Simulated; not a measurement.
**Geometry relaxation of Hf₃N₂ (part 1 of 3)**

System: Hf₃N₂ (R-3m, 5 atoms in the cell).
Method: DFT LDA, scalar-relativistic, plane waves, PAW, no spin polarisation.

The structure derives from a Materials Project entry. It belongs to a series of runs on one base structure; here: relaxed at 5 GPa. Figures and captions count atoms from 1; the log counts them from 0 in places.

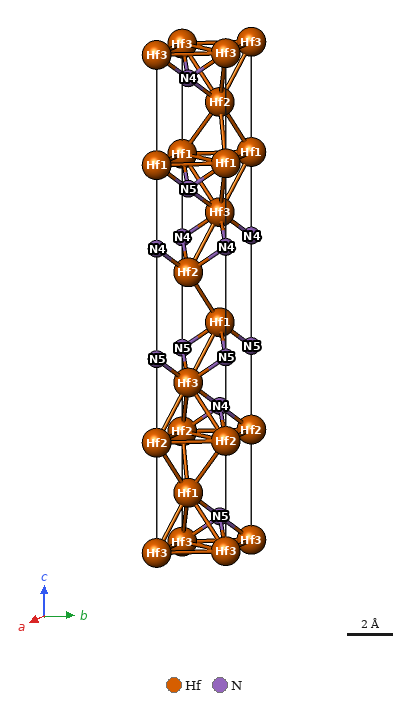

The input geometry (ball-and-stick view of the cell 3 times as large as that of the calculation, set on its symmetry axes, seen slightly off an axis; atoms are numbered from 1 in the order of the input). An atom can appear more than once, as a periodic image.

### Summary

| quantity | value |
| --- | --- |
| outcome | converged |
| space group (tolerance 0.01 Å) | R-3m (166) |
| electrons treated | 88 |
| free energy | −47186.4956 eV |
| Fermi energy | 22.927 eV |
| gap on the k-point mesh | none (metallic) |
| pressure | 5.00 GPa |
| final volume | 65.10 Å³ |
| largest force (length of the vector) at the end | under 0.001 eV/Å |
| final cell | a = 7.808 Å, b = 7.808 Å, c = 7.808 Å, α = 23.25°, β = 23.25°, γ = 23.25° |
| hardware | 2 threads of Intel Xeon (Granite Rapids), 192 GiB of memory available, shared host |
| wall time | 1.8 min (CPU time 3.6 min) |
| peak memory | 0.78 GiB |

Results for this metal are sensitive to the k-point mesh. Spin–orbit coupling is left out, which matters for Hf.

### Input
```yaml
crystal:
  lattice:
    - [1.5842071534, 0.9146424265, 7.6448489987]
    - [-1.5842071534, 0.9146424265, 7.6448489987]
    - [0.0, -1.829284853, 7.6448489987]
  atoms:
    - { symbol: Hf, position: [0.778676977, 0.778676977, 0.778676977] }
    - { symbol: Hf, position: [0.221323023, 0.221323023, 0.221323023] }
    - { symbol: Hf, position: [0.0, 0.0, 0.0] }
    - { symbol: "N", position: [0.6108632738, 0.6108632738, 0.6108632738] }
    - { symbol: "N", position: [0.3891367262, 0.3891367262, 0.3891367262] }
basis:
  ecutwfc: 420
kpoints:
  mp_grid: { grid: [12, 12, 12] }
hamiltonian:
  xc: lda
scf:
  occupations: { method: fermi_dirac, width: 0.15 }
output:
  forces: true
  stress: true
  eigenvalues: true
  write_density: true
  write_potential: true
  elf: true
  volumetric_format: npy
relax:
  adjacent_minimum: "off"
  f_tol: 0.001
  max_steps: 60
  cell: { stress_tol: 0.02, p_target: 5.0 }
```

Run as:
```bash
dft run input.yaml --threads 2 --pin off --max-ram 6144MiB --backend cpu --events-out ev --progress --plain --runs-dir out
```

### Log
```
basis.fft_grid_basis auto: the FFT boxes are laid along the combinations [[1, -1, 0], [0, 1, 0], [0, -1, 1]] of the cell's own vectors, 3.168, 7.861 and 3.168 Å long. The dense box has 24×54×24 points. Along the cell's own vectors, as sized, it would have 54×54×54, 5.06 times as many. Of the 12 symmetry operations that the crystal satisfies within crystal.symmetry.tolerance (time reversal apart; of a slab, those that keep its plane) the dense box along the cell's own vectors carries 12, and the one as laid loses 8 of those. basis.fft_grid_basis: typed keeps the cell's own vectors: state it where this run's energies or levels are differenced outside the engine with another run's, or held beside a run that keeps those vectors. Those combinations have planes normal to reciprocal vector 3, as the cell's own vectors have. Each planar average written beside output.write_density, output.write_potential has a row for each plane of the box: 24. The volumetric files lie along those combinations, not along the cell's own vectors: a cube or XSF file states them, and fields.json those of NumPy files.
band count auto-derived: 54 (N_el = 88.0; filled up to band 44; 53 by the electrons, moments and atoms)
Engine: dft, x86_64-unknown-linux-gnu
Pseudopotentials: kind: paw
Pseudopotential: Hf, paw, valence charge 26, recommended cutoff 420 eV (normal), Hf.paw
Pseudopotential: N, paw, valence charge 5, recommended cutoff 420 eV (normal), N.paw
Functional definition: SPW92
  exchange = slater_x
  correlation = pw_c
Crystal: 5 atoms, lattice volume = 66.464 Å³
Basis set: ecut = 420 eV, 1291 PW (Γ), FFT grids on a1−a2, a2, −a2+a3
Bands: 54, of which v1, the nominal top of the filled ones, is band 44 counted from 1 (43 counted from 0)
Symmetry: 12 space group operations
Space group: R-3m (ITA 166), of the structure as read, at distance tolerance 4.1e-5 Å
k-points: 189 of 1728
Non-local potential: Hf, projectors of the file, l = 0: 3, l = 1: 2, l = 2: 2, l = 3: 3
Non-local potential: N, projectors of the file, l = 0: 2, l = 1: 2, l = 2: 1
PAW form: soft (Blöchl's): semilocal exchange-correlation on the pseudo side does not see the compensation charge
PAW frozen core: Hf, regenerated for the run's functional, and the local potential with it (the file was generated under x = pbe(κ = 0.804, μ = 0.2195149727645171), c = pbe(β = 0.06672455060314922))
PAW frozen core: N, regenerated for the run's functional, and the local potential with it (the file was generated under x = pbe(κ = 0.804, μ = 0.2195149727645171), c = pbe(β = 0.06672455060314922))
PAW one-centre angular grid: Hf, 590 points (default); XC on 64 Gauss nodes
PAW one-centre angular grid: N, 110 points (default); XC on 64 Gauss nodes
Initial density: superposition of atomic densities (neutral atoms: chi_scale 0, normalization atom), corrected by the library's trained network
Initial wavefunctions: pseudopotential atomic-orbital guess
Functional: x = slater, c = lda
SCF iter   1: F=—  HF=-47186.546391 eV  |F-HF|=—  |Δ(HF+E_count)|=         —  Δρ=9.57e-3  dr2=2.39e-1  ethr=1.77e-3  ⟨swp⟩=4.8  Hψ=30829  notcnv=0  defer=13
preconditioner: auto → Kerker (q_TF=auto, 2.859 Å⁻¹)  [metal: Δε(μ)=0.014 eV  Ē_g=18.194 eV  σ=0.150 eV  W_gap=0.02  n_scr=30 (ndim 8)  ℏωp=41.2 eV  f_vac=0.000  D(μ)=1.73/eV (n_scr^D=4)]
SCF iter   2: F=—  HF=-47186.526185 eV  |F-HF|=—  |Δ(HF+E_count)|=   2.02e-2  Δρ=4.92e-3  dr2=7.50e-2  ethr=2.71e-4  ⟨swp⟩=1.0  Hψ=11909  notcnv=0  defer=18
SCF iter   3: F=—  HF=-47186.519680 eV  |F-HF|=—  |Δ(HF+E_count)|=   6.51e-3  Δρ=1.89e-3  dr2=1.07e-2  ethr=8.52e-5  ⟨swp⟩=2.0  Hψ=12929  notcnv=0  defer=18
SCF iter   4: F=—  HF=-47186.516617 eV  |F-HF|=—  |Δ(HF+E_count)|=   3.06e-3  Δρ=7.47e-4  dr2=8.94e-4  ethr=1.21e-5  ⟨swp⟩=2.0  Hψ=14406  notcnv=0  defer=18
SCF iter   5: F=—  HF=-47186.516506 eV  |F-HF|=—  |Δ(HF+E_count)|=   1.12e-4  Δρ=4.22e-4  dr2=1.44e-4  ethr=1.02e-6  ⟨swp⟩=3.0  Hψ=18732  notcnv=0  defer=18
SCF iter   6: F=—  HF=-47186.516458 eV  |F-HF|=—  |Δ(HF+E_count)|=   4.73e-5  Δρ=1.04e-4  dr2=1.82e-5  ethr=1.64e-7  ⟨swp⟩=2.0  Hψ=17892  notcnv=0  defer=18
SCF iter   7: F=—  HF=-47186.516452 eV  |F-HF|=—  |Δ(HF+E_count)|=   6.60e-6  Δρ=4.74e-5  dr2=2.54e-6  ethr=2.06e-8  ⟨swp⟩=2.8  Hψ=18129  notcnv=0  defer=87
SCF iter   8: F=—  HF=-47186.516452 eV  |F-HF|=—  |Δ(HF+E_count)|=   1.15e-7  Δρ=3.10e-5  dr2=1.32e-6  ethr=2.88e-9  ⟨swp⟩=2.0  Hψ=18346  notcnv=0  defer=90
SCF iter   9: F=—  HF=-47186.516451 eV  |F-HF|=—  |Δ(HF+E_count)|=   3.54e-7  Δρ=1.03e-5  dr2=1.01e-7  ethr=1.50e-9  ⟨swp⟩=2.0  Hψ=18239  notcnv=0  defer=90
SCF iter  10: F=-47186.516451 eV  HF=-47186.516451 eV  |F-HF|=1.25e-8  |Δ(HF+E_count)|=   3.33e-8  Δρ=3.81e-6  dr2=1.22e-8  ethr=1.14e-10  ⟨swp⟩=12.0  Hψ=75951  notcnv=0
the search or the solves at the SCF's close seem to have found levels that the self-consistency loop had missed (the run counts 2). By its estimate they hold under 1e-12 electrons; where the run keeps them, the occupations were computed again with them
SCF 1 converged in 10 iterations: F = -47186.516451 eV  dr2 = 1.22e-8
  greatest PAW one-centre occupation: 0.998 electrons in one spin orbital (limit 2), on the Hf atom at site 1 (counted from 0), in its partial waves of l = 3
relax step   1: F+E_penalty+E_count = -47186.51645131 eV  Δ(F+E_penalty+E_count) = +0.000e0 eV  max|allowed force component| = 1.658e-4 eV/Å  Δτ_max = 0.0000 Å  P = -0.006 GPa  Ω = 66.464 Å³  (10 SCF iters, dr2 threshold 1.00e-7 eV, accepted)
Crystal: 5 atoms, lattice volume = 61.070 Å³
Basis set: ecut = 420 eV, 1189 PW (Γ), FFT grids on a1−a2, a2, −a2+a3
Initial density: handed on by an earlier stage of this run
Initial wavefunctions: those handed on with the density
SCF iter   1: F=—  HF=-47186.114503 eV  |F-HF|=—  |Δ(HF+E_count)|=         —  Δρ=2.66e-2  dr2=2.82e0  ethr=3.10e-3  ⟨swp⟩=8.3  Hψ=37651  notcnv=0  defer=30
preconditioner: auto → Kerker (q_TF=auto, 2.900 Å⁻¹)  [metal: Δε(μ)=0.003 eV  Ē_g=18.229 eV  σ=0.150 eV  W_gap=0.00  n_scr=30 (ndim 8)  ℏωp=43.0 eV  f_vac=0.000  D(μ)=1.10/eV (n_scr^D=4)]
SCF iter   2: F=—  HF=-47185.909189 eV  |F-HF|=—  |Δ(HF+E_count)|=   2.05e-1  Δρ=1.59e-2  dr2=1.24e0  ethr=3.10e-3  ⟨swp⟩=2.0  Hψ=13195  notcnv=0  defer=149
SCF iter   3: F=—  HF=-47185.785185 eV  |F-HF|=—  |Δ(HF+E_count)|=   1.24e-1  Δρ=5.88e-3  dr2=6.08e-2  ethr=1.41e-3  ⟨swp⟩=2.7  Hψ=16611  notcnv=0  defer=169
SCF iter   4: F=—  HF=-47185.745984 eV  |F-HF|=—  |Δ(HF+E_count)|=   3.92e-2  Δρ=3.49e-3  dr2=8.03e-3  ethr=6.91e-5  ⟨swp⟩=2.3  Hψ=19720  notcnv=0  defer=151
SCF iter   5: F=—  HF=-47185.745437 eV  |F-HF|=—  |Δ(HF+E_count)|=   5.47e-4  Δρ=1.64e-3  dr2=3.64e-3  ethr=9.13e-6  ⟨swp⟩=2.0  Hψ=18335  notcnv=0  defer=151
SCF iter   6: F=—  HF=-47185.744696 eV  |F-HF|=—  |Δ(HF+E_count)|=   7.40e-4  Δρ=7.93e-4  dr2=4.44e-4  ethr=4.13e-6  ⟨swp⟩=2.0  Hψ=18340  notcnv=0  defer=151
SCF iter   7: F=—  HF=-47185.744174 eV  |F-HF|=—  |Δ(HF+E_count)|=   5.23e-4  Δρ=2.93e-4  dr2=6.65e-5  ethr=5.05e-7  ⟨swp⟩=3.0  Hψ=19266  notcnv=0  defer=152
SCF iter   8: F=—  HF=-47185.744197 eV  |F-HF|=—  |Δ(HF+E_count)|=   2.37e-5  Δρ=1.64e-4  dr2=1.22e-5  ethr=7.56e-8  ⟨swp⟩=2.0  Hψ=18424  notcnv=0  defer=152
SCF iter   9: F=—  HF=-47185.744193 eV  |F-HF|=—  |Δ(HF+E_count)|=   4.14e-6  Δρ=4.28e-5  dr2=4.34e-6  ethr=1.38e-8  ⟨swp⟩=2.0  Hψ=18390  notcnv=0  defer=152
SCF iter  10: F=-47185.744191 eV  HF=-47185.744191 eV  |F-HF|=1.30e-7  |Δ(HF+E_count)|=   1.92e-6  Δρ=1.11e-5  dr2=9.20e-8  ethr=5.68e-10  ⟨swp⟩=11.2  Hψ=85253  notcnv=0
SCF 2 converged in 10 iterations: F = -47185.744191 eV  dr2 = 9.20e-8
  greatest PAW one-centre occupation: 0.998 electrons in one spin orbital (limit 2), on the Hf atom at site 2 (counted from 0), in its partial waves of l = 3
relax step   2: F+E_penalty+E_count = -47185.74419116 eV  Δ(F+E_penalty+E_count) = +7.723e-1 eV  max|allowed force component| = 3.234e0 eV/Å  Δτ_max = 0.1458 Å  P = +20.497 GPa  Ω = 61.070 Å³  energy of the carried Pulay correction = +1.553e-2 eV  (10 SCF iters, dr2 threshold 5.00e-7 eV, rejected (line search))
Crystal: 5 atoms, lattice volume = 65.333 Å³
Basis set: ecut = 420 eV, 1279 PW (Γ), FFT grids on a1−a2, a2, −a2+a3
SCF iter   1: F=—  HF=-47186.909593 eV  |F-HF|=—  |Δ(HF+E_count)|=         —  Δρ=2.82e-2  dr2=4.00e0  ethr=3.10e-3  ⟨swp⟩=7.4  Hψ=34808  notcnv=0  defer=15
preconditioner: auto → Kerker (q_TF=auto, 2.867 Å⁻¹)  [metal: Δε(μ)=0.011 eV  Ē_g=18.255 eV  σ=0.150 eV  W_gap=0.02  n_scr=30 (ndim 8)  ℏωp=41.6 eV  f_vac=0.000  D(μ)=2.46/eV (n_scr^D=24)]
SCF iter   2: F=—  HF=-47186.654594 eV  |F-HF|=—  |Δ(HF+E_count)|=   2.55e-1  Δρ=1.50e-2  dr2=1.27e0  ethr=3.10e-3  ⟨swp⟩=2.0  Hψ=13275  notcnv=0  defer=57
SCF iter   3: F=—  HF=-47186.538985 eV  |F-HF|=—  |Δ(HF+E_count)|=   1.16e-1  Δρ=5.00e-3  dr2=1.07e-1  ethr=1.44e-3  ⟨swp⟩=2.1  Hψ=17614  notcnv=0  defer=71
SCF iter   4: F=—  HF=-47186.508819 eV  |F-HF|=—  |Δ(HF+E_count)|=   3.02e-2  Δρ=2.89e-3  dr2=1.67e-2  ethr=1.22e-4  ⟨swp⟩=2.0  Hψ=16044  notcnv=0  defer=86
SCF iter   5: F=—  HF=-47186.505506 eV  |F-HF|=—  |Δ(HF+E_count)|=   3.31e-3  Δρ=1.35e-3  dr2=1.42e-3  ethr=1.90e-5  ⟨swp⟩=2.8  Hψ=18026  notcnv=0  defer=86
SCF iter   6: F=—  HF=-47186.504961 eV  |F-HF|=—  |Δ(HF+E_count)|=   5.46e-4  Δρ=3.73e-4  dr2=1.10e-4  ethr=1.62e-6  ⟨swp⟩=2.0  Hψ=16102  notcnv=0  defer=86
SCF iter   7: F=—  HF=-47186.504976 eV  |F-HF|=—  |Δ(HF+E_count)|=   1.55e-5  Δρ=1.88e-4  dr2=6.82e-5  ethr=1.25e-7  ⟨swp⟩=2.0  Hψ=18470  notcnv=0  defer=86
SCF iter   8: F=—  HF=-47186.504959 eV  |F-HF|=—  |Δ(HF+E_count)|=   1.70e-5  Δρ=6.06e-5  dr2=2.77e-6  ethr=7.75e-8  ⟨swp⟩=2.0  Hψ=11677  notcnv=0  defer=86
SCF iter   9: F=—  HF=-47186.504963 eV  |F-HF|=—  |Δ(HF+E_count)|=   3.35e-6  Δρ=1.65e-5  dr2=2.47e-7  ethr=3.15e-9  ⟨swp⟩=2.0  Hψ=18429  notcnv=0  defer=88
SCF iter  10: F=—  HF=-47186.504963 eV  |F-HF|=—  |Δ(HF+E_count)|=   6.51e-8  Δρ=1.39e-5  dr2=9.26e-8  ethr=2.81e-10  ⟨swp⟩=3.0  Hψ=19788  notcnv=0  defer=90
SCF iter  11: F=—  HF=-47186.504962 eV  |F-HF|=—  |Δ(HF+E_count)|=   1.91e-7  Δρ=3.69e-6  dr2=5.94e-9  ethr=1.05e-10  ⟨swp⟩=2.2  Hψ=18534  notcnv=0  defer=90
SCF iter  12: F=—  HF=-47186.504962 eV  |F-HF|=—  |Δ(HF+E_count)|=  7.86e-10  Δρ=1.03e-6  dr2=6.68e-10  ethr=6.75e-12  ⟨swp⟩=2.0  Hψ=18400  notcnv=0  defer=91
SCF iter  13: F=—  HF=-47186.504962 eV  |F-HF|=—  |Δ(HF+E_count)|=  4.15e-10  Δρ=3.51e-7  dr2=6.32e-11  ethr=1.00e-12  ⟨swp⟩=2.1  Hψ=17876  notcnv=0  defer=91
SCF iter  14: F=—  HF=-47186.504962 eV  |F-HF|=—  |Δ(HF+E_count)|=  2.91e-11  Δρ=1.30e-7  dr2=1.21e-11  ethr=1.00e-12  ⟨swp⟩=9.5  Hψ=55737  notcnv=0
SCF iter  15: F=-47186.504962 eV  HF=-47186.504962 eV  |F-HF|=2.18e-11  |Δ(HF+E_count)|=  7.28e-12  Δρ=3.05e-8  dr2=5.74e-13  ethr=1.00e-12  ⟨swp⟩=5.8  Hψ=46108  notcnv=0
SCF 3 converged in 15 iterations: F = -47186.504962 eV  dr2 = 5.74e-13
relax step   3: F+E_penalty+E_count = -47186.50496238 eV  Δ(F+E_penalty+E_count) = +1.149e-2 eV  max|allowed force component| = 2.649e-2 eV/Å  Δτ_max = 0.0061 Å  P = +4.181 GPa  Ω = 65.333 Å³  energy of the carried Pulay correction = +3.145e-3 eV  (15 SCF iters, accepted)
Crystal: 5 atoms, lattice volume = 65.116 Å³
Basis set: ecut = 420 eV, 1267 PW (Γ), FFT grids on a1−a2, a2, −a2+a3
iter 1 solved again at ethr=8.40e-7 eV; its pass at ethr=3.10e-3 eV (dr2=7.40e-4 eV) is discarded
```
